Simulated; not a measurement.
## Si: single-point calculation

System: Si (slab, 26 atoms in the cell).
Method: DFT, r2SCAN, dispersion d3bjatm, plane waves, PAW, no spin polarisation.

The structure derives from an entry of the Crystallography Open Database.

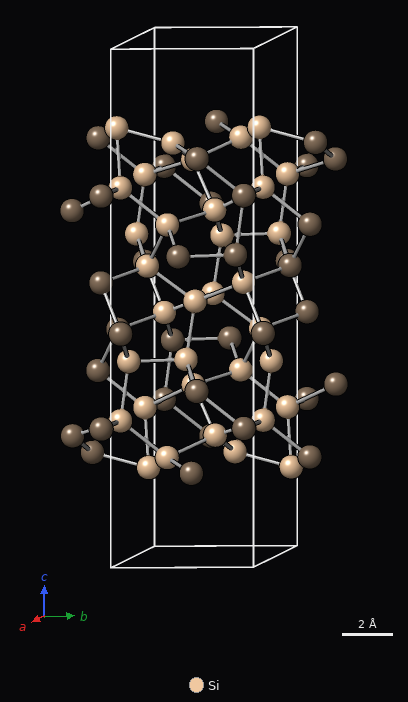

*The structure (ball-and-stick view of the cell of the calculation, with the vacuum cut short, seen slightly off an axis; neighbours outside the cell are drawn fainter). An atom can appear more than once, as a periodic image.*

Near neighbours in the periodic cell (some may lie outside the picture): Si has 2 Si at 2.40 to 2.44 Å; Si has 3 Si at 2.39 to 2.47 Å; Si has 4 Si at 2.31 to 2.44 Å.

Input file
```yaml
crystal:
  lattice:
    - [5.7566692583, 0.0, 0.0]
    - [-1.9188897528, 5.4274398261, 0.0]
    - [0.0, 0.0, 29.1009023008]
  atoms:
    - { symbol: Si, position: [0.3235313562, 1.0579341831, 0.2561102702] }
    - { symbol: Si, position: [0.2051927161, 0.6276364098, 0.274190496] }
    - { symbol: Si, position: [0.7851464574, 0.329151699, 0.2838927967] }
    - { symbol: Si, position: [0.5736867207, 0.6015132953, 0.3086389111] }
    - { symbol: Si, position: [0.2002593324, -0.0061817682, 0.3367480378] }
    - { symbol: Si, position: [0.7987004279, 0.0066035844, 0.3360842089] }
    - { symbol: Si, position: [0.3889910158, 0.3909950122, 0.3740045446] }
    - { symbol: Si, position: [0.1417955012, 0.6465056879, 0.387258457] }
    - { symbol: Si, position: [0.7468086803, 0.4503883212, 0.4202541831] }
    - { symbol: Si, position: [0.7529763594, 0.0495343836, 0.418051434] }
    - { symbol: Si, position: [0.3537189807, 0.8518874566, 0.4513005079] }
    - { symbol: Si, position: [0.1013713301, 0.1000514694, 0.4670988269] }
    - { symbol: Si, position: [0.7005533093, 0.4988336027, 0.5006887712] }
    - { symbol: Si, position: [0.299446692, 0.5011663969, 0.4993112325] }
    - { symbol: Si, position: [0.8986286702, 0.8999485407, 0.5329011734] }
    - { symbol: Si, position: [0.6462810146, 0.1481125406, 0.5486994947] }
    - { symbol: Si, position: [0.2470236307, 0.9504656192, 0.5819485651] }
    - { symbol: Si, position: [0.2531913219, 0.5496116805, 0.5797458193] }
    - { symbol: Si, position: [0.8582045021, 0.3534943238, 0.6127415424] }
    - { symbol: Si, position: [0.6110089788, 0.6090049867, 0.6259954576] }
    - { symbol: Si, position: [0.2012995755, -0.0066035863, 0.6639157891] }
    - { symbol: Si, position: [0.799740677, 0.0061817727, 0.66325196] }
    - { symbol: Si, position: [0.426313272, 0.3984866928, 0.6913610889] }
    - { symbol: Si, position: [0.2148535497, 0.6708483059, 0.7161072028] }
    - { symbol: Si, position: [0.7948072797, 0.3723635739, 0.7258095012] }
    - { symbol: Si, position: [0.6764686485, -0.0579341845, 0.7438897277] }
basis:
  ecutwfc: 500
kpoints:
  mp_grid: { grid: [4, 4, 1] }
hamiltonian:
  xc: r2scan
  dispersion: d3bjatm
scf:
  occupations: { method: gaussian, width: 0.1 }
output:
  forces: true
  eigenvalues: true
efield:
  axis: 3
  dipole_correction: true
  ramp_width: 0.04
```

Hardware: 4 threads of Intel Xeon (Granite Rapids), 32 GiB of memory available, shared host.

Command:
```bash
dft run input.yaml --threads 4 --pin off --max-ram 10240MiB --backend cpu --events-out ev --progress --plain --runs-dir out
```

The program's output
```
Engine: dft, x86_64-unknown-linux-gnu
Pseudopotentials: kind: paw
Pseudopotential: Si, paw, valence charge 4, recommended cutoff 500 eV (meta_gga), Si.paw
Functional definition: r2SCAN
  parameter k0 = 0.174
  parameter k1 = 0.065
  parameter a1 = 4.9479
  exchange = r2scan_x(k0 = k0, k1 = k1, a1 = a1)
  correlation = r2scan_c
Crystal: 26 atoms, lattice volume = 909.228 Å³
Basis set: ecut = 500 eV, 23183 PW (Γ), exchange–correlation on 180×180×864 points (64 copies of the dense FFT grid, shifted against one another)
Bands: 78, of which v1, the nominal top of the filled ones, is band 52 counted from 1 (51 counted from 0)
Symmetry: 1 space group operations
k-points: 10 of 16 (time reversal used)
Non-local potential: Si, projectors of the file, l = 0: 2, l = 1: 2, l = 2: 2
PAW form: soft (Blöchl's): semilocal exchange-correlation on the pseudo side does not see the compensation charge
PAW frozen core: Si, regenerated for the run's functional (the file was generated under x = pbe(κ = 0.804, μ = 0.2195149727645171), c = pbe(β = 0.06672455060314922))
PAW one-centre angular grid: Si, 302 points (default); XC on 160 Gauss nodes
Initial density: superposition of atomic densities (neutral atoms: chi_scale 0, normalization atom), corrected by the library's trained network
Initial wavefunctions: pseudopotential atomic-orbital guess
Functional: x = r2scan, c = r2scan; τ floored in thin density (d = 2e-4 eV/Å³)
SCF iter   1: F=—  HF=-16608.451730 eV  |F-HF|=—  |Δ(HF+E_count)|=         —  Δρ=4.02e-3  dr2=1.78e-1  dr2_τ=1.34e-1  ethr=1.77e-3  p=-0.000 e·Å  D=-7.99e-10 V/Å  ΔV_dip=0.00 eV  dr2_dipole=6.42e-8  V_vac-E_F(+/−)=4.68/4.68 eV  ⟨swp⟩=9.5  Hψ=4758  notcnv=0  defer=18
efield: sawtooth ramp at fractional position 0.9800 (placed from the atoms, in the widest stretch of the axis that holds none; the zero of the levels goes with the place), width 0.0400; the density the first Hamiltonian is built on has a dipole p = -0.000 e·Å; the dipole correction subtracts the counter field D = -7.99e-10 V/Å, which shifts the + side's vacuum level by +0.00 eV against the − side's; the planar-averaged density in the ramp window peaks in size at 5.6e-7 e/Å³
preconditioner: auto → LDOS  [insulator: Δε(μ)=0.228 eV  Ē_g=7.892 eV  σ=0.100 eV  W_gap=0.55  n_scr=96 (ndim 8)  ℏωp=12.6 eV  f_vac=0.403  D(μ)=1.91/eV (n_scr^D=4)  ε∞_Penn≈3.5  β→1.0]
SCF iter   2: F=—  HF=-16608.700533 eV  |F-HF|=—  |Δ(HF+E_count)|=   2.49e-1  Δρ=1.34e-3  dr2=5.17e-2  dr2_τ=2.77e-4  ethr=1.71e-4  p=0.000 e·Å  D=2.66e-6 V/Å  ΔV_dip=-0.00 eV  dr2_dipole=2.19e-8  V_vac-E_F(+/−)=4.77/4.77 eV  ⟨swp⟩=2.0  Hψ=1478  notcnv=0  defer=189
SCF iter   3: F=—  HF=-16608.692786 eV  |F-HF|=—  |Δ(HF+E_count)|=   7.75e-3  Δρ=5.39e-4  dr2=1.24e-2  dr2_τ=4.66e-5  ethr=4.97e-5  p=0.000 e·Å  D=1.24e-5 V/Å  ΔV_dip=-0.00 eV  dr2_dipole=5.06e-8  V_vac-E_F(+/−)=4.72/4.72 eV  ⟨swp⟩=2.0  Hψ=1055  notcnv=0  defer=189
SCF iter   4: F=—  HF=-16608.690698 eV  |F-HF|=—  |Δ(HF+E_count)|=   2.09e-3  Δρ=1.65e-4  dr2=6.67e-4  dr2_τ=3.73e-6  ethr=1.20e-5  p=-0.000 e·Å  D=-3.25e-6 V/Å  ΔV_dip=0.00 eV  dr2_dipole=4.12e-9  V_vac-E_F(+/−)=4.74/4.74 eV  ⟨swp⟩=2.1  Hψ=1003  notcnv=0  defer=189
SCF iter   5: F=—  HF=-16608.690569 eV  |F-HF|=—  |Δ(HF+E_count)|=   1.29e-4  Δρ=3.92e-5  dr2=4.05e-5  dr2_τ=2.84e-7  ethr=6.41e-7  p=0.000 e·Å  D=2.12e-7 V/Å  ΔV_dip=-0.00 eV  dr2_dipole=3.37e-11  V_vac-E_F(+/−)=4.74/4.74 eV  ⟨swp⟩=2.2  Hψ=1163  notcnv=0  defer=189
SCF iter   6: F=—  HF=-16608.690630 eV  |F-HF|=—  |Δ(HF+E_count)|=   6.12e-5  Δρ=1.85e-5  dr2=1.31e-5  dr2_τ=6.64e-8  ethr=3.90e-8  p=-0.000 e·Å  D=-6.65e-7 V/Å  ΔV_dip=0.00 eV  dr2_dipole=1.82e-10  V_vac-E_F(+/−)=4.74/4.74 eV  ⟨swp⟩=2.4  Hψ=1380  notcnv=0  defer=189
SCF iter   7: F=—  HF=-16608.690630 eV  |F-HF|=—  |Δ(HF+E_count)|=   5.80e-7  Δρ=7.76e-6  dr2=8.38e-7  dr2_τ=7.68e-9  ethr=1.26e-8  p=-0.000 e·Å  D=-1.36e-7 V/Å  ΔV_dip=0.00 eV  dr2_dipole=5.58e-12  V_vac-E_F(+/−)=4.74/4.74 eV  ⟨swp⟩=2.0  Hψ=906  notcnv=0  defer=189
SCF iter   8: F=—  HF=-16608.690631 eV  |F-HF|=—  |Δ(HF+E_count)|=   9.68e-7  Δρ=3.15e-6  dr2=2.39e-7  dr2_τ=1.40e-9  ethr=8.06e-10  p=-0.000 e·Å  D=-4.50e-10 V/Å  ΔV_dip=0.00 eV  dr2_dipole=1.69e-13  V_vac-E_F(+/−)=4.74/4.74 eV  ⟨swp⟩=2.0  Hψ=1074  notcnv=0  defer=189
SCF iter   9: F=-16608.690632 eV  HF=-16608.690632 eV  |F-HF|=1.97e-9  |Δ(HF+E_count)|=   1.53e-7  Δρ=9.37e-7  dr2=1.80e-8  dr2_τ=1.68e-10  ethr=9.62e-11  p=-0.000 e·Å  D=-2.54e-8 V/Å  ΔV_dip=0.00 eV  dr2_dipole=5.68e-15  V_vac-E_F(+/−)=4.74/4.74 eV  ⟨swp⟩=19.3  Hψ=5296  notcnv=0
SCF 1 converged in 9 iterations: F = -16608.690632 eV  dr2 = 1.80e-8
  greatest PAW one-centre occupation: 0.714 electrons in one spin orbital (limit 2), on the Si atom at site 25 (counted from 0), in its partial waves of l = 0
SCF converged after 9 iterations
Free energy (F): -16608.690632 eV
Harris-Foulkes:  -16608.690632 eV  (|F-HF|=1.97e-9)
Internal energy: -16608.681383 eV  (E = F + TS)
E sigma→0 (E₀):  -16608.686007 eV
Entropy (-TS):   -0.009249 eV (-0.356 meV/atom)
Fermi energy:    1.565457 eV
Dipole field:    D = -0.000000 V/Å  (p = -0.000000 e·Å, saw-weighted, corrected)
Work function:   Φ+ = 4.7407 eV   Φ− = 4.7407 eV
Levels:          The Fermi level and band energies are counted from a zero that moves with the ramp; work functions are not
--- Per-component energies (eV) ---
  E_band       = -381.842812
  E_kinetic    = 1032.170713
  E_local      = -34968.722257  (includes V_loc(G=0)·N_el)
  E_nonlocal   = 645.522971
  E_hartree    = 17099.780677
  E_xc         = -1330.077485
  E_vxc        = -1281.973980  (∫ρ·V_xc dr)
  E_paw        = -13501.856332  (= ΣΔE_a)
  E_vpaw       = -59.555868  (= ΣTr[D̂ρ^β])
  E_aug_tail   = 0.000121  (compensation charges beyond the density's cutoff)
  E_vtau       = 51.152798  (kinetic-family band-sum trace: ∫τ·v_τ [+ j·A + Jᵃ·Aᵃ] dr)
  E_efield     = 0.000000  (sawtooth field / dipole correction)
  E_vefield    = 0.000000  (∫n·V_field dr)
  E_ewald      = 14419.795676
  E_disp       = -3.308208  (pairwise vdW)
  E_core_change = -1.987258  (= ΣΔE_core)
  E_smearing   = -0.009249  (= −TS)
  E_closure    = 0.000000  (closes the sum)
  Σ components = -16608.690632   (vs F -16608.690632, Δ=0.00e0)
--- Forces (eV/Å), atoms counted from 1 ---
  atom   1  Si    -0.09319638    -0.05163951     0.00608515
  atom   2  Si     0.06614724    -0.01555589    -0.07967266
  atom   3  Si     0.04378841     0.00598403     0.01122250
  atom   4  Si     0.01744735     0.01898121     0.05452535
  atom   5  Si    -0.03175713     0.06478112     0.07330823
  atom   6  Si     0.00014358    -0.03458013     0.05308428
  atom   7  Si     0.01172786     0.00407230     0.02717535
  atom   8  Si    -0.00631087    -0.00081379     0.01925043
  atom   9  Si    -0.01137797     0.00282113     0.01651199
  atom  10  Si     0.00684375     0.01301140     0.00732798
  atom  11  Si     0.00212357    -0.00170376     0.00472587
  atom  12  Si    -0.00815279    -0.00154390    -0.01964007
  atom  13  Si     0.00510893    -0.00064020    -0.01409380
  atom  14  Si    -0.00510887     0.00064072     0.01409294
  atom  15  Si     0.00815264     0.00154332     0.01963970
  atom  16  Si    -0.00212372     0.00170364    -0.00472624
  atom  17  Si    -0.00684316    -0.01301197    -0.00732758
  atom  18  Si     0.01137773    -0.00282030    -0.01651199
  atom  19  Si     0.00631090     0.00081362    -0.01924966
  atom  20  Si    -0.01172770    -0.00407203    -0.02717535
  atom  21  Si    -0.00014376     0.03457978    -0.05308441
  atom  22  Si     0.03175680    -0.06478143    -0.07330776
  atom  23  Si    -0.01744727    -0.01898060    -0.05452538
  atom  24  Si    -0.04378859    -0.00598414    -0.01122258
  atom  25  Si    -0.06614709     0.01555640     0.07967273
  atom  26  Si     0.09319653     0.05163906    -0.00608516
  max |Σ_I F_I| component: 1.46e-7 eV/Å
--- Band table (eV; the first three rows and the last of 10) ---
  k-point 0: bands = ["-11.3499", "-10.9900", "-10.3684", "-9.5104", "-8.3577", "-7.4973", "-7.4649", "-7.2399", "-7.1836", "-7.0468", "-6.7721", "-6.7307", "-6.4635", "-6.2352", "-5.9851", "-5.7175", "-5.5586", "-5.4443", "-5.2878", "-4.5994", "-4.5249", "-4.4550", "-4.0831", "-3.9367", "-3.4871", "-3.4263", "-3.4151", "-3.1368", "-2.9345", "-2.7256", "-2.7087", "-2.4076", "-2.0698", "-2.0050", "-1.8551", "-1.7427", "-1.6280", "-1.2298", "-0.9596", "-0.9398", "-0.6770", "-0.6589", "-0.3712", "-0.1534", "-0.0418", "0.0451", "0.1217", "0.3902", "0.5538", "0.6007", "1.1166", "1.4211", "2.0950", "2.2432", "2.5355", "2.7471", "3.2655", "3.3785", "3.6303", "3.7578", "3.9279", "3.9691", "4.0364", "4.0493", "4.6341", "4.6400", "4.7559", "4.7562", "5.0380", "5.1482", "5.1723", "5.4042", "5.6914", "5.8743", "6.0375", "6.1352", "6.2303", "6.3331"]
  k-point 1: bands = ["-11.0509", "-10.6939", "-10.0781", "-9.2451", "-8.7749", "-8.4488", "-8.1145", "-7.8748", "-7.4669", "-7.4362", "-7.2388", "-7.0408", "-6.6135", "-6.4104", "-5.8282", "-5.4723", "-5.2362", "-5.1478", "-4.8152", "-4.4692", "-4.4517", "-4.1033", "-3.9928", "-3.5755", "-3.3554", "-3.2095", "-3.0297", "-2.8385", "-2.5234", "-2.3025", "-2.2093", "-2.0249", "-1.7948", "-1.7419", "-1.6109", "-1.3922", "-1.0516", "-0.9971", "-0.8688", "-0.7836", "-0.6764", "-0.6356", "-0.5722", "-0.5211", "-0.4005", "-0.1011", "0.1657", "0.2334", "0.3681", "0.5393", "1.1114", "1.2894", "1.9019", "2.0193", "2.5371", "2.7271", "2.8806", "3.1161", "3.5726", "3.6831", "3.7836", "3.9118", "4.0380", "4.2626", "4.4416", "4.5082", "4.5709", "4.7920", "4.9805", "5.0977", "5.1592", "5.3123", "5.5216", "5.7318", "5.7481", "5.9266", "6.0248", "6.0361"]
  k-point 2: bands = ["-10.2007", "-10.1464", "-9.8286", "-9.8228", "-9.2237", "-9.1804", "-8.4581", "-8.4219", "-7.6652", "-7.6031", "-7.3598", "-7.3500", "-6.7741", "-6.6057", "-5.6620", "-5.4937", "-5.4901", "-5.3126", "-4.7713", "-4.3582", "-3.9226", "-3.6565", "-3.3169", "-3.2700", "-3.0959", "-2.9355", "-2.6367", "-2.5877", "-2.4177", "-2.3375", "-2.0725", "-1.8609", "-1.6702", "-1.4727", "-1.2929", "-1.2019", "-0.9549", "-0.9260", "-0.6782", "-0.6263", "-0.5901", "-0.3627", "-0.3224", "-0.2995", "0.1398", "0.1651", "0.3544", "0.4393", "0.4524", "0.5163", "1.2921", "1.3273", "1.5540", "1.5600", "2.3551", "2.4267", "2.6035", "2.8825", "2.9824", "3.1453", "3.2495", "3.5516", "3.6155", "3.9265", "3.9723", "4.0129", "4.3678", "4.3866", "4.5745", "4.7151", "4.9091", "5.1516", "5.2297", "5.2723", "5.6243", "5.9040", "5.9776", "6.1069"]
  k-point 9: bands = ["-9.8047", "-9.7804", "-9.5154", "-9.4403", "-9.0865", "-8.8852", "-8.8610", "-8.5258", "-8.3720", "-7.8473", "-7.3338", "-7.2110", "-7.0359", "-7.0099", "-6.6172", "-6.2358", "-6.0189", "-5.8667", "-5.3967", "-5.2187", "-4.3936", "-4.0305", "-3.3597", "-3.2165", "-2.7996", "-2.7464", "-1.9845", "-1.9800", "-1.8860", "-1.8296", "-1.6455", "-1.6446", "-1.2361", "-1.1094", "-1.0659", "-0.8424", "-0.7130", "-0.6337", "-0.5561", "-0.4376", "-0.4267", "-0.1707", "0.3865", "0.4580", "0.4947", "0.5154", "0.7448", "0.7457", "1.2713", "1.3047", "1.4307", "1.7552", "1.7861", "2.1165", "2.8235", "2.8732", "2.9855", "3.6339", "3.7246", "3.7283", "3.9393", "4.0878", "4.1907", "4.2610", "4.2916", "4.3737", "4.4796", "4.6101", "4.6572", "4.7966", "4.8362", "4.8510", "5.0706", "5.1595", "5.3250", "5.3295", "5.4122", "5.4218"]
```

Key numbers

- outcome: converged
- electrons treated: 104
- free energy: −16608.6906 eV
- Fermi energy: 1.565 eV
- gap on the k-point mesh: none (metallic)
- largest force (length of the vector): 0.107 eV/Å
- wall time: 21 s (CPU time 80 s)
- peak memory: 3.3 GiB

Settings chosen away from the usual ones: hamiltonian.dispersion set to d3bjatm; kpoints.mp_grid.grid set to [4, 4, 1] (from [7, 7, 1]). These settings are looser than, or depart from, a standard set-up, so the numbers are not reference values for this system.
